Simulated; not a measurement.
# SrCo2P2: the structure under pressure, part 2 of 3

Aim: for SrCo2P2, follow the structure under pressure.

DFT r2SCAN, scalar-relativistic, plane waves, PAW. The steps go on from the part before.

## (3) Relaxing cell and atoms: 30 GPa

It takes the final geometry of step 2.

Contents of input.yaml:

```yaml
crystal:
  lattice:
    - [-1.8944806648, 1.8944806648, 4.67150475]
    - [1.8944806648, -1.8944806648, 4.67150475]
    - [1.8944806648, 1.8944806648, -4.67150475]
  atoms:
    - { symbol: Sr, position: [0.0, 0.0, 0.0] }
    - { symbol: Co, position: [0.75, 0.25, 0.5], spin: 0.8 }
    - { symbol: Co, position: [0.25, 0.75, 0.5], spin: 0.8 }
    - { symbol: P, position: [0.3653684463, 0.3653684463, 0.0] }
    - { symbol: P, position: [0.6346315537, 0.6346315537, 0.0] }
magnetization:
  spin_polarized: true
scf:
  occupations: { method: gaussian, width: 0.05 }
output:
  forces: true
  stress: true
  populations: true
  write_density: true
  write_potential: true
  elf: true
  volumetric_format: npy
hamiltonian:
  xc: r2scan
relax:
  f_tol: 0.01
  cell: { stress_tol: 0.05, p_target: 30 }
kpoints:
  mp_grid: { grid: [12, 12, 12] }
```

The run is started by

```
> dft run input.yaml --threads 8 --pin off --max-ram 16384MiB --backend cpu --events-out ev --progress --plain --runs-dir out
```

Standard output:

```text
Warning: RAYON_NUM_THREADS=8 ignored (pool sized by the plan → 8); use --threads N
Engine: dft, aarch64-unknown-linux-gnu
Pseudopotentials: kind: paw
Pseudopotential: Sr, paw, valence charge 10, recommended cutoff 500 eV (meta_gga), Sr.paw
Pseudopotential: Co, paw, valence charge 17, recommended cutoff 500 eV (meta_gga), Co.paw
Pseudopotential: P, paw, valence charge 5, recommended cutoff 500 eV (meta_gga), P.paw
Functional definition: r2SCAN
  parameter k0 = 0.174
  parameter k1 = 0.065
  parameter a1 = 4.9479
  exchange = r2scan_x(k0 = k0, k1 = k1, a1 = a1)
  correlation = r2scan_c
Crystal: 5 atoms, lattice volume = 67.065 Å³
Basis set: ecut = 500 eV, 1677 PW (Γ), exchange–correlation on 160×160×160 points (64 copies of the dense FFT grid, shifted against one another)
Bands: 34, of which v1, the nominal top of the filled ones, is band 27 counted from 1 (26 counted from 0)
Symmetry: 16 space group operations
Space group: I4/mmm (ITA 139), of the structure as read, at distance tolerance 4.1e-5 Å
Magnetic group: BNS 139.531 (UNI 1191), of the structure as read, at distance tolerance 4.1e-5 Å
k-points: 163 of 1728
Non-local potential: Sr, projectors of the file, l = 0: 3, l = 1: 2, l = 2: 2
Non-local potential: Co, projectors of the file, l = 0: 3, l = 1: 2, l = 2: 3, l = 3: 1
Non-local potential: P, projectors of the file, l = 0: 2, l = 1: 2, l = 2: 2
PAW form: soft (Blöchl's): semilocal exchange-correlation on the pseudo side does not see the compensation charge
PAW frozen core: Sr, regenerated for the run's functional (the file was generated under x = pbe(κ = 0.804, μ = 0.2195149727645171), c = pbe(β = 0.06672455060314922))
PAW frozen core: Co, regenerated for the run's functional (the file was generated under x = pbe(κ = 0.804, μ = 0.2195149727645171), c = pbe(β = 0.06672455060314922))
PAW frozen core: P, regenerated for the run's functional (the file was generated under x = pbe(κ = 0.804, μ = 0.2195149727645171), c = pbe(β = 0.06672455060314922))
PAW one-centre angular grid: Sr, 302 points (default); XC on 160 Gauss nodes
PAW one-centre angular grid: Co, 590 points (default); XC on 160 Gauss nodes
PAW one-centre angular grid: P, 302 points (default); XC on 160 Gauss nodes
Initial density: superposition of atomic densities (chi_scale 0.1, normalization cell, long waves kept (reshape's long-wave potential 0.00 eV rms))
Starting moments: Σ|m| = 1.6 μB on 2 of 5 sites
Initial wavefunctions: pseudopotential atomic-orbital guess
Functional: x = r2scan, c = r2scan; τ floored in thin density (d = 2e-4 eV/Å³)
SCF iter   1: F=—  HF=-15341.706618 eV  |F-HF|=—  |Δ(HF+E_count)|=         —  Δρ=1.03e-1 (↑1.03e-1 ↓1.00e-1)  dr2=2.02e1  dr2_τ=9.82e-2  dr2_m=2.59e-2  M=1.225 μB ∫|m|=1.532 μB  β_m=1.00  ethr=3.10e-3  ⟨swp⟩=7.9  Hψ=56524  notcnv=0  defer=7
Mixer restart at iter 1: flushing history
preconditioner: auto → Kerker (q_TF=auto, 2.632 Å⁻¹)  [metal: Δε(μ)=0.002 eV  Ē_g=10.265 eV  σ=0.050 eV  W_gap=0.02  n_scr=22 (ndim 8)  ℏωp=27.2 eV  f_vac=0.000  D(μ)=6.31/eV (n_scr^D=78)]
spin=Collinear: Kerker preconditioning applied to the charge; magnetization (m = ρ↑ − ρ↓) channel mixes plain (no charge-response kernel on spin).
SCF iter   2: F=—  HF=-15335.467335 eV  |F-HF|=—  |Δ(HF+E_count)|=    6.24e0  Δρ=2.10e-2 (↑1.81e-2 ↓2.10e-2)  dr2=6.22e-1  dr2_τ=8.65e-2  dr2_m=7.87e-2  M=1.415 μB ∫|m|=1.702 μB  β_m=1.00  ethr=3.10e-3  ⟨swp⟩=3.1  Hψ=25732  notcnv=0  defer=649  κ⁻¹=1.0e0(r=1)
SCF iter   3: F=—  HF=-15336.758987 eV  |F-HF|=—  |Δ(HF+E_count)|=    1.29e0  Δρ=1.60e-2 (↑1.59e-2 ↓1.60e-2)  dr2=3.97e-1  dr2_τ=5.03e-3  dr2_m=1.77e-3  M=1.452 μB ∫|m|=1.720 μB  β_m=1.00  ethr=1.15e-3  ⟨swp⟩=2.1  Hψ=17937  notcnv=0  defer=685  κ⁻¹=1.6e-2(r=2)
SCF iter   4: F=—  HF=-15338.085152 eV  |F-HF|=—  |Δ(HF+E_count)|=    1.33e0  Δρ=1.42e-2 (↑1.42e-2 ↓1.36e-2)  dr2=3.79e-1  dr2_τ=1.93e-3  dr2_m=1.05e-3  M=1.475 μB ∫|m|=1.724 μB  β_m=1.00  ethr=7.35e-4  ⟨swp⟩=2.3  Hψ=16436  notcnv=0  defer=685  κ⁻¹=1.7e-3(r=3)
SCF iter   5: F=—  HF=-15339.488545 eV  |F-HF|=—  |Δ(HF+E_count)|=    1.40e0  Δρ=9.88e-3 (↑9.88e-3 ↓8.80e-3)  dr2=3.02e-1  dr2_τ=5.15e-4  dr2_m=8.13e-4  M=1.499 μB ∫|m|=1.733 μB  β_m=1.00  ethr=7.02e-4  ⟨swp⟩=2.9  Hψ=21623  notcnv=0  defer=689  κ⁻¹=4.9e-5(r=4)
SCF iter   6: F=—  HF=-15339.905371 eV  |F-HF|=—  |Δ(HF+E_count)|=   4.17e-1  Δρ=5.40e-3 (↑4.98e-3 ↓5.40e-3)  dr2=4.36e-2  dr2_τ=4.60e-4  dr2_m=8.35e-4  M=1.481 μB ∫|m|=1.728 μB  β_m=1.00  ethr=5.60e-4  ⟨swp⟩=3.0  Hψ=20524  notcnv=0  defer=711  κ⁻¹=4.8e-6(r=5)
SCF iter   7: F=—  HF=-15339.901267 eV  |F-HF|=—  |Δ(HF+E_count)|=         —  Δρ=6.21e-3 (↑6.21e-3 ↓4.95e-3)  dr2=5.47e-2  dr2_τ=2.33e-4  dr2_m=2.94e-4  M=1.473 μB ∫|m|=1.725 μB  β_m=1.00  ethr=8.07e-5  ⟨swp⟩=2.3  Hψ=15465  notcnv=0  defer=718
Mixer restart at iter 7: flushing history
SCF iter   8: F=—  HF=-15339.893828 eV  |F-HF|=—  |Δ(HF+E_count)|=   7.44e-3  Δρ=4.23e-3 (↑4.23e-3 ↓4.08e-3)  dr2=3.20e-2  dr2_τ=4.79e-4  dr2_m=5.34e-6  M=1.470 μB ∫|m|=1.723 μB  β_m=1.00  ethr=8.07e-5  ⟨swp⟩=1.0  Hψ=11084  notcnv=0  defer=718  κ⁻¹=1.0e0(r=1)
SCF iter   9: F=—  HF=-15339.877257 eV  |F-HF|=—  |Δ(HF+E_count)|=   1.66e-2  Δρ=1.36e-3 (↑1.36e-3 ↓1.25e-3)  dr2=1.43e-3  dr2_τ=3.97e-5  dr2_m=4.62e-6  M=1.466 μB ∫|m|=1.717 μB  β_m=1.00  ethr=5.93e-5  ⟨swp⟩=2.0  Hψ=21055  notcnv=0  defer=718  κ⁻¹=1.2e-2(r=2)
SCF iter  10: F=—  HF=-15339.879397 eV  |F-HF|=—  |Δ(HF+E_count)|=   2.14e-3  Δρ=8.08e-4 (↑7.18e-4 ↓8.08e-4)  dr2=6.45e-4  dr2_τ=1.45e-5  dr2_m=3.07e-6  M=1.466 μB ∫|m|=1.716 μB  β_m=1.00  ethr=2.66e-6  ⟨swp⟩=2.0  Hψ=20282  notcnv=0  defer=718  κ⁻¹=1.1e-3(r=3)
SCF iter  11: F=—  HF=-15339.880752 eV  |F-HF|=—  |Δ(HF+E_count)|=   1.36e-3  Δρ=4.12e-4 (↑3.59e-4 ↓4.12e-4)  dr2=4.22e-4  dr2_τ=2.85e-6  dr2_m=1.34e-6  M=1.464 μB ∫|m|=1.714 μB  β_m=1.00  ethr=1.19e-6  ⟨swp⟩=2.0  Hψ=20903  notcnv=0  defer=718  κ⁻¹=8.4e-5(r=4)
SCF iter  12: F=—  HF=-15339.881178 eV  |F-HF|=—  |Δ(HF+E_count)|=   4.26e-4  Δρ=1.67e-4 (↑1.67e-4 ↓1.57e-4)  dr2=1.52e-4  dr2_τ=5.48e-7  dr2_m=1.51e-7  M=1.463 μB ∫|m|=1.712 μB  β_m=1.00  ethr=7.82e-7  ⟨swp⟩=2.0  Hψ=15073  notcnv=0  defer=718  κ⁻¹=4.6e-5(r=5)
SCF iter  13: F=—  HF=-15339.881155 eV  |F-HF|=—  |Δ(HF+E_count)|=   2.27e-5  Δρ=5.82e-5 (↑5.79e-5 ↓5.82e-5)  dr2=7.24e-6  dr2_τ=1.54e-7  dr2_m=2.26e-7  M=1.461 μB ∫|m|=1.710 μB  β_m=1.00  ethr=2.82e-7  ⟨swp⟩=2.0  Hψ=15384  notcnv=0  defer=718  κ⁻¹=1.4e-5(r=6)
SCF iter  14: F=—  HF=-15339.881173 eV  |F-HF|=—  |Δ(HF+E_count)|=   1.81e-5  Δρ=3.96e-5 (↑3.78e-5 ↓3.96e-5)  dr2=3.33e-6  dr2_τ=7.90e-8  dr2_m=6.84e-9  M=1.461 μB ∫|m|=1.710 μB  β_m=1.00  ethr=1.34e-8  ⟨swp⟩=2.0  Hψ=16717  notcnv=0  defer=718  κ⁻¹=9.3e-6(r=7)
SCF iter  15: F=—  HF=-15339.881184 eV  |F-HF|=—  |Δ(HF+E_count)|=   1.03e-5  Δρ=2.33e-5 (↑2.33e-5 ↓2.18e-5)  dr2=8.71e-7  dr2_τ=1.38e-8  dr2_m=4.35e-8  M=1.461 μB ∫|m|=1.710 μB  β_m=1.00  ethr=6.16e-9  ⟨swp⟩=2.0  Hψ=19904  notcnv=0  defer=718  κ⁻¹=2.4e-6(r=8)
SCF iter  16: F=—  HF=-15339.881184 eV  |F-HF|=—  |Δ(HF+E_count)|=   1.94e-7  Δρ=2.28e-5 (↑2.20e-5 ↓2.28e-5)  dr2=8.59e-7  dr2_τ=6.86e-9  dr2_m=1.07e-9  M=1.461 μB ∫|m|=1.710 μB  β_m=1.00  ethr=1.61e-9  ⟨swp⟩=2.0  Hψ=16802  notcnv=0  defer=718  κ⁻¹=1.2e-6(r=8)
SCF iter  17: F=—  HF=-15339.881184 eV  |F-HF|=—  |Δ(HF+E_count)|=   3.85e-9  Δρ=9.73e-6 (↑9.73e-6 ↓9.03e-6)  dr2=1.54e-7  dr2_τ=1.67e-9  dr2_m=3.50e-10  M=1.461 μB ∫|m|=1.710 μB  β_m=1.00  ethr=1.59e-9  ⟨swp⟩=2.0  Hψ=19871  notcnv=0  defer=718  κ⁻¹=1.1e-4(r=8)
SCF iter  18: F=—  HF=-15339.881184 eV  |F-HF|=—  |Δ(HF+E_count)|=   3.53e-9  Δρ=5.57e-6 (↑5.57e-6 ↓5.51e-6)  dr2=6.25e-8  dr2_τ=5.95e-10  dr2_m=3.06e-10  M=1.461 μB ∫|m|=1.710 μB  β_m=1.00  ethr=2.85e-10  ⟨swp⟩=2.0  Hψ=13401  notcnv=0  defer=718  κ⁻¹=8.8e-6(r=8)
SCF iter  19: F=-15339.881184 eV  HF=-15339.881184 eV  |F-HF|=2.32e-8  |Δ(HF+E_count)|=   3.23e-8  Δρ=5.71e-6 (↑5.71e-6 ↓5.35e-6)  dr2=5.32e-8  dr2_τ=3.37e-10  dr2_m=7.02e-11  M=1.461 μB ∫|m|=1.710 μB  ethr=1.16e-10  ⟨swp⟩=7.1  Hψ=73363  notcnv=0
SCF 1 converged in 19 iterations: F = -15339.881184 eV  dr2 = 5.32e-8
relax step   1: F+E_penalty+E_count = -15339.88118382 eV  Δ(F+E_penalty+E_count) = +0.000e0 eV  max|allowed force component| = 8.616e-5 eV/Å  Δτ_max = 0.0000 Å  P = +19.999 GPa  Ω = 67.065 Å³  (19 SCF iters, dr2 threshold 1.00e-7 eV, accepted)
[... from here on, the SCF cycles and remarks between the steps are left out ...]
relax step   2: F+E_penalty+E_count = -15339.30740057 eV  Δ(F+E_penalty+E_count) = +5.738e-1 eV  max|allowed force component| = 1.244e-1 eV/Å  Δτ_max = 0.0309 Å  P = +31.601 GPa  Ω = 63.419 Å³  energy of the carried Pulay correction = +1.740e-3 eV  (13 SCF iters, dr2 threshold 5.00e-7 eV, accepted)
relax step   3: F+E_penalty+E_count = -15339.37039224 eV  Δ(F+E_penalty+E_count) = -6.299e-2 eV  max|allowed force component| = 1.005e-1 eV/Å  Δτ_max = 0.0010 Å  P = +30.271 GPa  Ω = 63.742 Å³  energy of the carried Pulay correction = +1.579e-3 eV  (10 SCF iters, dr2 threshold 5.00e-7 eV, accepted)
relax step   4: F+E_penalty+E_count = -15339.37423058 eV  Δ(F+E_penalty+E_count) = -3.838e-3 eV  max|allowed force component| = 4.959e-2 eV/Å  Δτ_max = 0.0032 Å  P = +29.994 GPa  Ω = 63.759 Å³  energy of the carried Pulay correction = +1.569e-3 eV  (9 SCF iters, dr2 threshold 5.00e-7 eV, accepted)
relax step   5: F+E_penalty+E_count = -15339.36662550 eV  Δ(F+E_penalty+E_count) = +7.605e-3 eV  max|allowed force component| = 1.003e-3 eV/Å  Δτ_max = 0.0034 Å  P = +29.979 GPa  Ω = 63.717 Å³  energy of the carried Pulay correction = +1.589e-3 eV  (9 SCF iters, dr2 threshold 1.54e-7 eV, accepted)
relax step   6: F+E_penalty+E_count = -15339.36522661 eV  Δ(F+E_penalty+E_count) = +1.399e-3 eV  max|allowed force component| = 1.249e-3 eV/Å  Δτ_max = 0.0000 Å  P = +29.960 GPa  Ω = 63.717 Å³  stress off target by 6.22e-2 GPa  SCF on the basis re-selected at this cell (its energy is not comparable with the rows above)  (15 SCF iters)
relax step   7: F+E_penalty+E_count = -15339.36290794 eV  Δ(F+E_penalty+E_count) = +2.319e-3 eV  max|allowed force component| = 2.320e-4 eV/Å  Δτ_max = 0.0001 Å  P = +30.003 GPa  Ω = 63.705 Å³  energy of the carried Pulay correction = +6.096e-6 eV  (7 SCF iters, dr2 threshold 9.69e-9 eV, accepted)
relax step   8: F+E_penalty+E_count = -15339.36289995 eV  Δ(F+E_penalty+E_count) = +7.992e-6 eV  max|allowed force component| = 2.625e-4 eV/Å  Δτ_max = 0.0000 Å  P = +30.003 GPa  Ω = 63.705 Å³  stress off target by 6.64e-3 GPa  SCF on the basis re-selected at this cell (its energy is not comparable with the rows above)  (16 SCF iters)
basis re-selected at this cell: Δ(F+E_penalty+E_count) = +7.992e-6 eV, ΔP = -0.000 GPa vs the last step (what re-selecting the basis moved, of the pressure what is left beyond the Pulay correction that the steps carried, after the strain that the cell walked since its last selection, with what the two solves' SCF thresholds leave and, on support functions, any second-order correction that the steps lacked; it is no measure of the basis error at this ecutwfc). This SCF's stress stands 6.64e-3 GPa from its target on what of the cell is left free (relax.cell.stress_tol is 5.00e-2 GPa) and its largest allowed force component is 2.62e-4 eV/Å (relax.f_tol is 1.00e-2 eV/Å): within both
SCF converged after 16 iterations
Stability not checked: this state was not tested for a lower state beside it, because the mixer in use, unlike msr1, does not test its closes by its own steps (another_mixer; see scf.mixing.algorithm and scf.lower_state_search)
Magnetization: 1.3642 μB (27.6821 up, 26.3179 down)
Absolute magnetization: 1.6298 μB (∫|ρ↑−ρ↓|, with the PAW one-centre terms)
Spin contamination: 0.0475 ħ² per cell (⟨S²⟩ above its minimum at these occupations)
Per-site moments (μB) at R_I (Å): [(0.007450300878055536, 1.1971871200587687), (0.6864432574387682, 0.8924253091177672), (0.6864432574387682, 0.8924253091177672), (0.0103809831516579, 0.8924253091177672), (0.01038098315165799, 0.8924253091177675)]
Free energy (F): -15339.362900 eV
Harris-Foulkes:  -15339.362900 eV  (|F-HF|=7.28e-12)
Internal energy: -15339.359349 eV  (E = F + TS)
E sigma→0 (E₀):  -15339.361125 eV
Entropy (-TS):   -0.003551 eV (-0.710 meV/atom)
Fermi energy:    16.423305 eV
--- Per-component energies (eV) ---
  E_band       = -539.555297
  E_kinetic    = 1332.634510
  E_local      = -8288.381494  (includes V_loc(G=0)·N_el)
  E_nonlocal   = 1187.626865
  E_hartree    = 3528.328804
  E_xc         = -609.033796
  E_vxc        = -787.438449  (∫ρ·V_xc dr)
  E_paw        = -6922.422873  (= ΣΔE_a)
  E_vpaw       = -1086.250683  (= ΣTr[D̂ρ^β])
  E_aug_tail   = 0.000074  (compensation charges beyond the density's cutoff)
  E_vtau       = 45.596583  (kinetic-family band-sum trace: ∫τ·v_τ [+ j·A + Jᵃ·Aᵃ] dr)
  E_ewald      = -5567.193306
  E_core_change = -0.918133  (= ΣΔE_core)
  E_smearing   = -0.003551  (= −TS)
  E_closure    = 0.000000  (closes the sum)
  Σ components = -15339.362900   (vs F -15339.362900, Δ=0.00e0)
--- Forces (eV/Å), atoms counted from 1 ---
  atom   1  Sr    -0.00000000     0.00000000     0.00000000
  atom   2  Co     0.00000000     0.00000000     0.00000000
  atom   3  Co     0.00000000    -0.00000000     0.00000000
  atom   4  P      0.00000000    -0.00000000     0.00026248
  atom   5  P      0.00000000     0.00000000    -0.00026248
  max |Σ_I F_I| component: 2.86e-17 eV/Å
--- Stress (GPa, compression-positive) ---
       30.000438       0.000000       0.000000
        0.000000      30.000438      -0.000000
       -0.000000       0.000000      30.006636
  P = ⅓ Tr σ = 30.0025 GPa (300.025 kbar)
--- Band table (eV; the first three rows and the last of 326) ---
  k-point 0 ↑: bands = ["-82.6787", "-82.6620", "-44.7165", "-44.7165", "-44.6263", "-44.6263", "-44.3091", "-44.2887", "-18.7969", "-0.6610", "-0.4041", "-0.4041", "1.7030", "5.7796", "8.3608", "11.5021", "11.5021", "11.9726", "12.4045", "12.4045", "13.0529", "14.3023", "14.4475", "14.9127", "15.0671", "15.0671", "15.2186", "16.6268", "17.7153", "17.7153", "21.0176", "21.6419", "21.8265", "22.7539"]
[... 3 lines left out ...]
--- Relaxed structure (6 steps of the walk, 6 accepted, 2 SCFs on fresh bases) ---
  F+E_penalty+E_count = -15339.36289995 eV   max|allowed force component| = 2.625e-4 eV/Å   (the final SCF, on the basis selected at the relaxed cell)
  cell:  # Å, volume = 63.7048 Å³
    - [-1.8726001702600101, 1.8726001702600101, 4.541740229617014]
    - [1.8726001702600101, -1.8726001702600101, 4.541740229617014]
    - [1.8726001702600101, 1.8726001702600101, -4.541740229617014]
  atoms:
    - { symbol: Sr, position: [-9.138481672659531e-21, -9.138481672659393e-21, 7.012954841709302e-35] }
    - { symbol: Co, position: [0.75, 0.24999999999999994, 0.49999999999999994] }
    - { symbol: Co, position: [0.24999999999999994, 0.75, 0.49999999999999994] }
    - { symbol: P, position: [0.36927917776016667, 0.36927917776016667, -8.504599298241053e-36] }
    - { symbol: P, position: [0.6307208222398332, 0.6307208222398332, -1.5681441702680107e-35] }
--- Löwdin populations: 5 sites ---
  site symbol       q [e]    m [muB]
     0     Sr      8.4001    -0.0066
     1     Co     16.7410     0.6592
     2     Co     16.7410     0.6592
     3      P      5.4901     0.0620
     4      P      5.4901     0.0620
  spilling = 0.021069 (of n_electrons = 54.000000)
```

Wall time 3 min (8 threads of Arm Neoverse V1, shared host); peak memory 1.3 GiB.

The steps of the relaxation:

| step | energy from step 1 (eV/cell) | largest force component (eV/Å) | pressure (GPa) | volume (Å³) |
| --- | --- | --- | --- | --- |
| 1 | 0.0000 | 0.0001 | 20.00 | 67.07 |
| 2 | 0.5738 | 0.1244 | 31.60 | 63.42 |
| 3 | 0.5108 | 0.1005 | 30.27 | 63.74 |
| 4 | 0.5070 | 0.0496 | 29.99 | 63.76 |
| 5 | 0.5146 | 0.0010 | 29.98 | 63.72 |
| 6 | 0.5160 | 0.0012 | 29.96 | 63.72 |
| 7 | 0.5183 | 0.0002 | 30.00 | 63.70 |
| 8 | 0.5183 | 0.0003 | 30.00 | 63.70 |

Step 1 is the start. Steps 6, 8 each repeat the geometry before them on a plane-wave basis chosen anew, so the energy can jump there without any move.

Lengths and angles in the start's conventional setting:

«Before» is this run's own start.

|  | before | after | change |
| --- | --- | --- | --- |
| a (Å) | 3.789 | 3.745 | -1.2 % |
| b (Å) | 3.789 | 3.745 | -1.2 % |
| c (Å) | 9.343 | 9.083 | -2.8 % |
| volume (Å³/atom) | 13.41 | 12.74 | -5.0 % |
| shortest distance (Å) | 2.180 | 2.163 | -0.7 % |
| space group (0.01 Å) | I4/mmm | I4/mmm | same |

The run keeps the 16 symmetry operations of the start, so it could not have lowered the symmetry.

Per atom:

```
atom  moment in the atom's sphere (μB)  Löwdin electrons
 Sr1                              0.01              8.40
 Co2                              0.69             16.74
 Co3                              0.69             16.74
  P4                              0.01              5.49
  P5                              0.01              5.49
```

The Löwdin counts miss 1.14 of the 54 electrons, which the atomic orbitals do not span, so they are no charges.

Axes a, b and c in the maps are those of this run's conventional cell (a, b, c = 3.745, 3.745, 9.083 Å).

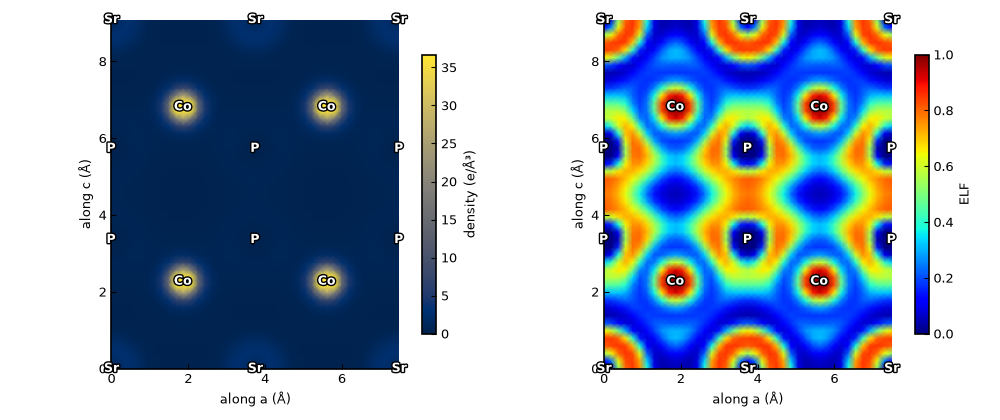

Density (left) and ELF (right) in a lattice plane of the grid's cell (edges 3.75 and 9.08 Å, at 0.000 of the third edge), which holds Sr and Co and P. Only atoms in the plane are labelled; the density scale stops at 36.68 e/Å³. Both are smooth fields of the valence electrons: close to the nuclei they are not physical.

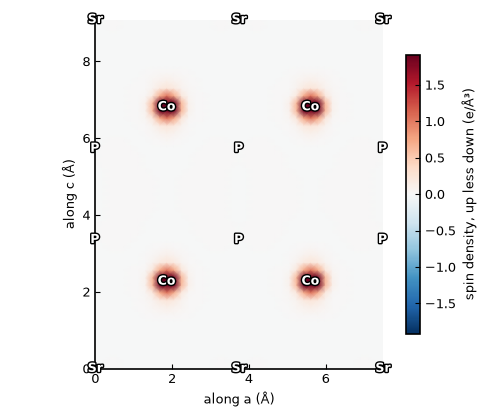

Spin density in a lattice plane of the grid's cell (edges 3.75 and 9.08 Å, at 0.000 of the third edge), which holds Sr and Co and P.

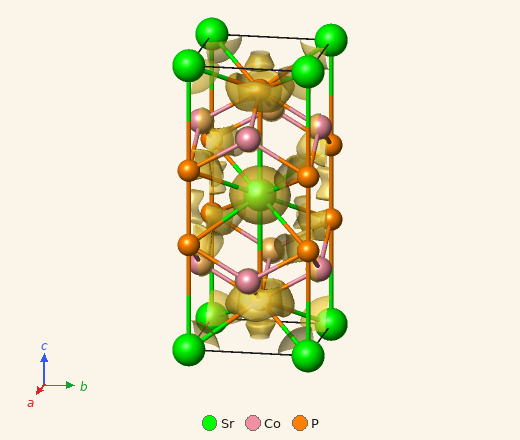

Surface of ELF = 0.74, drawn in one cell.

Maxima of ELF outside the ion cores: 0.81 on the P–P line, 0.8 Å from P; 0.80 beside P, off the lines to its neighbours, 0.8 Å from P.

(Part 2 of 3 ends here.)
